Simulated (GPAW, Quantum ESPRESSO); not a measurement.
# Near-edge structure at the B K edge of Be2B (Fm-3m), part 3 of 4

Aim: the B K edge of Be2B (Fm-3m) by two routes, a Lanczos recursion (XSpectra) and a sum over empty bands (GPAW), to see which features are robust.

Quantum ESPRESSO 7.5 and GPAW 26.7.0; core-hole supercells, plane-wave PAW LDA.

So far. Step 8 (Spectrum with XCH, B atom 1 (Quantum ESPRESSO)): The total-energy difference is 189.07 eV. One term is added: -5.56 eV, since the hole is spin-paired here and a spin-polarised one costs that much less in the free atom (computed apart). The photon energy is then 183.51 eV. The functional leaves an error in such absolute values: in the free atom LDA prices this hole 2.2 eV below PBE (computed apart), and PBE is itself good to a few eV.

## 9. Another broadening

Level of this step: X-ray absorption near-edge structure, plane-wave PAW LDA, one-electron final states by a Lanczos continued fraction (Quantum ESPRESSO).

The final state's lifetime shortens with energy, so measured features broaden above the edge; the saved Lanczos coefficients are redrawn with a width that grows.

Contents of xspectra_plot.in:

```
&input_xspectra
   calculation='xanes_dipole', edge='K'
   prefix='x', outdir='tmp', xiabs=1, xe0=6.0897
   xonly_plot=.true., x_save_file='xanes.sav'
   xniter=3000, xcheck_conv=20, xerror=0.005
   xcoordcrys=.false., xepsilon(1)=1, xepsilon(2)=0, xepsilon(3)=0
/
&plot
   xnepoint=413, xemin=-10, xemax=45, terminator=.true., cut_occ_states=.true.
   gamma_mode='variable', gamma_energy(1)=4, gamma_energy(2)=25, gamma_value(1)=0.3, gamma_value(2)=2.5
/
&pseudos
   filecore='../B.wfc'
/
&cut_occ
   cut_desmooth=0.1, cut_stepl=0.05, cut_stepu=0.05, cut_ierror=1e-5
/
6 6 6 0 0 0
```

Command:

```sh
> OMP_NUM_THREADS=1 xspectra.x -in xspectra_plot.in > xspectra_plot.out
```

Numbers of over 12 decimals in the logs are rounded to 6 here.

The log of the run:

```text
     [... banner and references ...]
Reading input_file
     -------------------------------------------------------------------------

     calculation: xanes_dipole

     xonly_plot: TRUE
        => only the spectrum plot

     main plot parameters:
        cut_occ_states: TRUE
        gamma_mode:  variable
        -> first, constant up to point ( 4.00, 0.30) [eV]
        -> then, linear up to point (25.00, 2.50) [eV]
        -> finally, constant up to xemax
        xemin [eV]: -10.00
        xemax [eV]:  45.00
        xnepoint:  413
[...]
xemin [eV]: -10.00
        xemax [eV]:  45.00
        xnepoint:  413
        energy-dependent broadening parameter:
         -> first, constant up to point ( 4.00, 0.30) [eV]
         -> then, linear up to point (25.00, 2.50) [eV]
         -> finally, constant up to xemax
        Core level energy [eV]:  -188.0
         (from electron binding energy of neutral atoms in X-ray data booklet)

     Cross-section successfully written in xanes.dat

     -------------------------------------------------------------------------
                                END JOB XSpectra
     -------------------------------------------------------------------------
[key lines of the parts left out:]
Fermi level [eV]:   6.4321
```

Elapsed: 5.5 s, on 1 MPI rank of Arm Neoverse V2, shared host; peak memory 0.05 GiB.

With a Lorentzian half width 0.3 eV up to 4 eV, rising linearly to 2.5 eV at 25 eV, the maxima are 0.3 eV (0.75), 6.2 eV (1.15) and 10.0 eV (1.79).

## 10. The field without a hole (GPAW)

The second program starts from its own ground state, on the same cell and functional.

Contents of scf.py:

```python
import numpy as np
from ase import Atoms
from ase.parallel import parprint, paropen
from gpaw import GPAW, PW, FermiDirac, Mixer, MixerDif, setup_paths
from gpaw.test import gen
setup_paths.insert(0, '.')
gen('B', name='nch1s', xcname='LDA', corehole=(1, 0, 0), write_xml=True)
from gpaw.mpi import world
world.barrier()

atoms = Atoms('BBe2',
    cell=[[0, 2.335, 2.335],
     [2.335, 0, 2.335],
     [2.335, 2.335, 0]],
    scaled_positions=[[0, 0, 0],
     [0.75, 0.75, 0.75],
     [0.25, 0.25, 0.25]],
    pbc=True)
atoms.calc = calc = GPAW(legacy_gpaw=True, mode=PW(500), xc='LDA', setups={0: 'nch1s'},
    kpts={'size': (9, 9, 9), 'gamma': True}, occupations=FermiDirac(0.05),
    charge=0, mixer=Mixer(0.1, 5, 50), maxiter=150,
    convergence={'density': 0.0001}, txt='scf.txt')
energy = atoms.get_potential_energy() + calc.get_reference_energy()
ef = calc.get_fermi_level()
out = dict(energy=energy, fermi=ef, forces=atoms.get_forces().tolist())
parprint(f'all-electron energy {energy:.4f} eV, Fermi level {ef:.4f} eV')
ev = np.array([[calc.get_eigenvalues(k, s) for k in range(len(calc.get_ibz_k_points()))] for s in range(calc.get_number_of_spins())])
out['homo'], out['lumo'], out['counts'] = ev[ev < ef].max(), ev[ev > ef].min(), sorted(set((ev < ef).sum((0, 2)).tolist()))
out['filled'] = (ev[:, 0] < ef).sum(1).tolist()
import json
with paropen('out.json', 'w') as f:
    json.dump(out, f)
```

Command:

```sh
> OMP_NUM_THREADS=1 mpirun -n 4 gpaw python scf.py
```

The log of the run:

```text
Input parameters:
  convergence: {density: 0.0001}
  kpts: {gamma: True,
         size: (9, 9, 9)}
  maxiter: 150
  mixer: {backend: pulay,
          beta: 0.1,
          method: separate,
          nmaxold: 5,
          weight: 50}
  mode: {ecut: 500.0,
         name: pw}
  occupations: {fixmagmom: False,
                name: fermi-dirac,
                width: 0.05}
  setups: {0: nch1s}

Initialize ...

[...]
--------------------------------
2s(2) :    -0.344821     1.005361
*s    :     0.655179
2p(1) :    -0.136481     0.982498
*p    :     0.863519
*d    :     0.000000
--------------------------------

Diagonalizing with gridspacing h=0.050

state   all-electron     PAW
-------------------------------
2s:      -0.344821    -0.345234
2p:      -0.136481    -0.136840
*d:                    0.041809
*f:                    0.072211
-------------------------------
all-electron energy -1464.5674 eV, Fermi level 5.4838 eV
[key lines of the parts left out:]
Converged after 10 iterations.
Dipole moment: (-0.000000, -0.000000, -0.000000) |e|*Ang
Free energy:    -15.580784
Fermi level: 5.48381
```

The mesh shows no gap, so the system is treated as a metal and the core electron is put at the Fermi level (neutral cell).

## 11. Spectrum without a core hole, B atom 1 (GPAW)

Without a hole the spectrum is the empty density of states of the right symmetry on the absorber, weighted by matrix elements. It needs only the small cell and serves as the baseline. The data set with a hole of occupation 0 only carries the core orbital.

Contents of xas.py:

```python
import numpy as np
from ase import Atoms
from ase.parallel import parprint, paropen
from gpaw import GPAW, PW, FermiDirac, Mixer, MixerDif, setup_paths
from gpaw.test import gen
setup_paths.insert(0, '.')
gen('B', name='nch1s', xcname='LDA', corehole=(1, 0, 0), write_xml=True)
from gpaw.mpi import world
world.barrier()

atoms = Atoms('BBe2',
    cell=[[0, 2.335, 2.335],
     [2.335, 0, 2.335],
     [2.335, 2.335, 0]],
    scaled_positions=[[0, 0, 0],
     [0.75, 0.75, 0.75],
     [0.25, 0.25, 0.25]],
    pbc=True)
atoms.calc = calc = GPAW(legacy_gpaw=True, mode=PW(500), xc='LDA', setups={0: 'nch1s'},
    kpts={'size': (12, 12, 12), 'gamma': True}, occupations=FermiDirac(0.1),
    charge=0, mixer=Mixer(0.1, 5, 50), maxiter=150,
    convergence={'density': 0.0001}, txt='scf.txt')
energy = atoms.get_potential_energy() + calc.get_reference_energy()
ef = calc.get_fermi_level()
out = dict(energy=energy, fermi=ef, forces=atoms.get_forces().tolist())
parprint(f'all-electron energy {energy:.4f} eV, Fermi level {ef:.4f} eV')
ev = np.array([[calc.get_eigenvalues(k, s) for k in range(len(calc.get_ibz_k_points()))] for s in range(calc.get_number_of_spins())])
out['homo'], out['lumo'], out['counts'] = ev[ev < ef].max(), ev[ev > ef].min(), sorted(set((ev < ef).sum((0, 2)).tolist()))
out['filled'] = (ev[:, 0] < ef).sum(1).tolist()

from ase.units import Ha
from gpaw.xas import dipole_matrix_elements
nb = int(calc.get_number_of_electrons() / 2) + 19
top = nb
nscf = calc.fixed_density(kpts={'size': (11, 11, 11), 'gamma': True},
    convergence={'eigenstates': 1.0}, txt='nscf.txt')
nscf.diagonalize_full_hamiltonian(nbands=nb)
cell = atoms.cell.array
ops = [cell.T @ U.T @ np.linalg.inv(cell.T) for U in nscf.wfs.kd.symmetry.op_scc]
E = np.arange(-25, 34, 0.1)
fwhm = np.interp(E, [4, 25], [0.9, 3.5])
Y, X, zero, highest = 0, 0, 1e9, 1e9
for spin in range(nscf.get_number_of_spins()):
    wfs = nscf.wfs
    A = dipole_matrix_elements(wfs.setups[0])
    eps = np.zeros((wfs.kd.nibzkpts, nb))
    d = np.zeros((3, A.shape[1], wfs.kd.nibzkpts, nb), complex)
    for kpt in wfs.kpt_u:
        if kpt.s == spin and 0 in kpt.P_ani:
            eps[kpt.k] = kpt.eps_n * Ha
            d[:, :, kpt.k] = (kpt.weight * wfs.nspins / 2) ** 0.5 * np.inner(A, kpt.P_ani[0])
    world.sum(eps)
    world.sum(d)
    T = np.einsum('amkn,bmkn->abkn', d, d.conj()).real
    T = sum(np.einsum('ai,ijkn,bj->abkn', R, T, R) for R in ops) / len(ops)
    empty = eps > ef
    zero, highest = min(zero, eps[empty].min()), min(highest, eps[:, top - 1].min())
    lines = [(eps, T, empty)] if spin == 0 else lines + [(eps, T, empty)]
for eps, T, empty in lines:
    f = np.einsum('aakn->akn', T).reshape(3, -1)
    x = eps.ravel() - zero
    w = np.interp(x, E, fwhm) / 2.35482
    g = np.exp(-0.5 * ((E[:, None] - x) / w) ** 2) / (w * (2 * np.pi) ** 0.5)
    Y = Y + (f * empty.ravel()) @ g.T
    X = X + (f * ~empty.ravel()) @ g.T
out.update(E=E.round(2).tolist(), xas=Y.tolist(), xes=X.tolist(), zero=zero, valid=highest - zero, nk=len(eps), nb=nb)
for i in range(0, len(E), 10):
    parprint(f'{E[i]:7.2f}', *(f'{v:10.3e}' for v in Y[:, i]))
import json
with paropen('out.json', 'w') as f:
    json.dump(out, f)
```

Command:

```sh
> OMP_NUM_THREADS=1 mpirun -n 4 gpaw python xas.py
```

The log of the run:

```text
Input parameters:
  convergence: {density: 0.0001}
  kpts: {gamma: True,
         size: (12, 12, 12)}
  maxiter: 150
  mixer: {backend: pulay,
          beta: 0.1,
          method: separate,
          nmaxold: 5,
          weight: 50}
  mode: {ecut: 500.0,
         name: pw}
  occupations: {fixmagmom: False,
                name: fermi-dirac,
                width: 0.1}
  setups: {0: nch1s}

Initialize ...

[...]
*p    :     0.863519
*d    :     0.000000
--------------------------------

Diagonalizing with gridspacing h=0.050

state   all-electron     PAW
-------------------------------
2s:      -0.344821    -0.345234
2p:      -0.136481    -0.136840
*d:                    0.041809
*f:                    0.072211
-------------------------------
all-electron energy -1464.5770 eV, Fermi level 5.5110 eV
[...]
32.00  3.005e-04  3.005e-04  3.005e-04
  33.00  3.629e-04  3.629e-04  3.629e-04
[key lines of the parts left out:]
Converged after 10 iterations.
Dipole moment: (-0.000000, -0.000000, -0.000000) |e|*Ang
Free energy:    -15.598982
Fermi level: 5.51096
```

The B K spectrum, B atom 1, no core hole (energy from the lowest empty level; intensity scaled to a mean of 1 over the first 20 eV):

```csv
E (eV),intensity
-2.0,0.00
-0.5,0.21
1.0,0.93
2.5,0.19
4.0,0.05
5.5,0.52
7.0,0.67
8.5,0.76
10.0,1.08
11.5,1.34
13.0,1.73
14.5,2.25
16.0,1.77
17.5,0.99
19.0,0.77
20.5,0.62
22.0,0.42
23.5,0.57
25.0,0.73
26.5,0.68
28.0,0.49
29.5,0.37
31.0,0.41
```

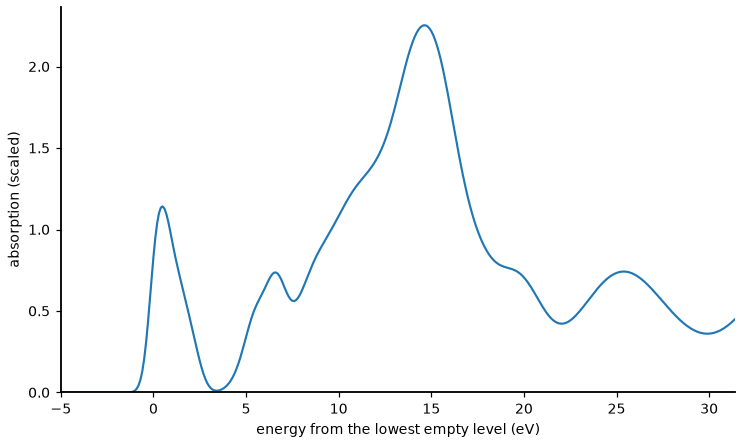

The B K edge, B atom 1, no core hole: main maxima at 0.5, 6.6 and 14.6 eV.

Main maxima below 24 eV (height): 0.5 eV (1.14), 6.6 eV (0.74) and 14.6 eV (2.25). 

The same matrix elements for filled bands give the B K emission of B atom 1 (ground-state approximation; energy from the lowest empty level, largest value 1):

```csv
E (eV),emission
-24.0,0.00
-22.5,0.00
-21.0,0.00
-19.5,0.00
-18.0,0.00
-16.5,0.00
-15.0,0.00
-13.5,0.00
-12.0,0.00
-10.5,0.00
-9.0,0.03
-7.5,0.04
-6.0,0.10
-4.5,0.45
-3.0,0.70
-1.5,0.99
0.0,0.41
1.5,0.00
3.0,0.00
```

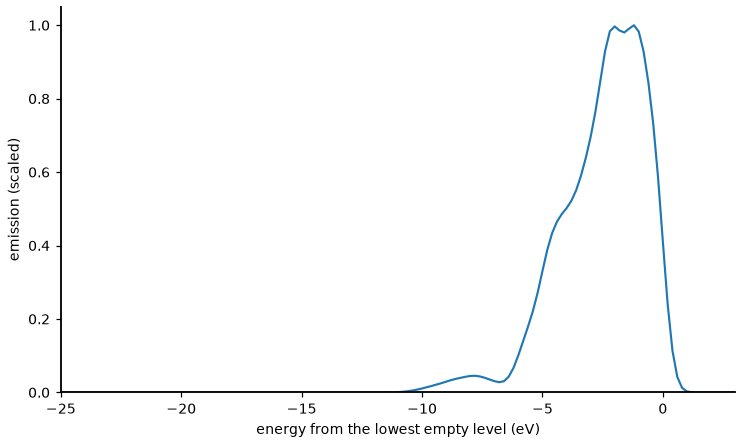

X-ray emission from the filled bands.

Emission maxima: -1.2 eV (1.00).

## 12. Supercell without a hole, the energy reference (GPAW)

Total energies of two programs can't be mixed, so the cell and mesh of GPAW's hole run get a reference energy of their own.

scf.py: that of step 10 with these lines changed.

```diff
@@ -10,12 +10,27 @@
 
-atoms = Atoms('BBe2',
-    cell=[[0, 2.335, 2.335],
-     [2.335, 0, 2.335],
-     [2.335, 2.335, 0]],
+atoms = Atoms('B6Be12',
+    cell=[[2.335, 4.67, 2.335],
+     [4.67, -2.335, -2.335],
+     [-2.335, 4.67, -2.335]],
     scaled_positions=[[0, 0, 0],
-     [0.75, 0.75, 0.75],
-     [0.25, 0.25, 0.25]],
+     [0.5, 0.33333333, 0.16666667],
+     [0, 0.66666667, 0.33333333],
+     [0, 0.33333333, 0.66666667],
+     [0.5, 0.66666667, 0.83333333],
+     [0.5, 0, 0.5],
+     [0.125, 0, 0.625],
+     [0.625, 0.33333333, 0.79166667],
+     [0.125, 0.66666667, 0.95833333],
+     [0.125, 0.33333333, 0.29166667],
+     [0.625, 0.66666667, 0.45833333],
+     [0.625, 0, 0.125],
+     [0.375, 0, 0.875],
+     [0.875, 0.33333333, 0.04166667],
+     [0.375, 0.66666667, 0.20833333],
+     [0.375, 0.33333333, 0.54166667],
+     [0.875, 0.66666667, 0.70833333],
+     [0.875, 0, 0.375]],
     pbc=True)
 atoms.calc = calc = GPAW(legacy_gpaw=True, mode=PW(500), xc='LDA', setups={0: 'nch1s'},
-    kpts={'size': (9, 9, 9), 'gamma': True}, occupations=FermiDirac(0.05),
+    kpts={'size': (5, 5, 5), 'gamma': True}, occupations=FermiDirac(0.1),
     charge=0, mixer=Mixer(0.1, 5, 50), maxiter=150,
```

Command:

```sh
> OMP_NUM_THREADS=1 mpirun -n 4 gpaw python scf.py
```

The log of the run:

```text
Input parameters:
  convergence: {density: 0.0001}
  kpts: {gamma: True,
         size: (5, 5, 5)}
  maxiter: 150
  mixer: {backend: pulay,
          beta: 0.1,
          method: separate,
          nmaxold: 5,
          weight: 50}
  mode: {ecut: 500.0,
         name: pw}
  occupations: {fixmagmom: False,
                name: fermi-dirac,
                width: 0.1}
  setups: {0: nch1s}

Initialize ...

[...]
--------------------------------
2s(2) :    -0.344821     1.005361
*s    :     0.655179
2p(1) :    -0.136481     0.982498
*p    :     0.863519
*d    :     0.000000
--------------------------------

Diagonalizing with gridspacing h=0.050

state   all-electron     PAW
-------------------------------
2s:      -0.344821    -0.345234
2p:      -0.136481    -0.136840
*d:                    0.041809
*f:                    0.072211
-------------------------------
all-electron energy -8787.4613 eV, Fermi level 5.4815 eV
[key lines of the parts left out:]
Converged after 13 iterations.
Dipole moment: (-0.000000, 0.000000, 0.000000) |e|*Ang
Free energy:    -93.590782
Fermi level: 5.48149
```

Reference energy: -8787.461 eV with the cores included.

(Continued in part 4 of 4.)

[Banner, clock and machine lines of the logs are left out without a mark of their own.]

[Logs are printed without paths, hosts, clocks, repeated set-up lines and the standing remarks that a program may print on its own settings, such as how far it seeks lower states.]

[Hosts, paths, dates, database ids (printed as entryN), source tags and the programs' standing remarks are cut or masked in the printed files.]

[Lists of maxima count a maximum above −3 eV only where it reaches 4 % of the highest in the window and stands out from its surroundings by 2 % of it (1.5 % where it reaches 55 %); shoulders and weaker maxima are passed over, and of the rest the first, up to two pre-edge ones and the few strongest are named.]
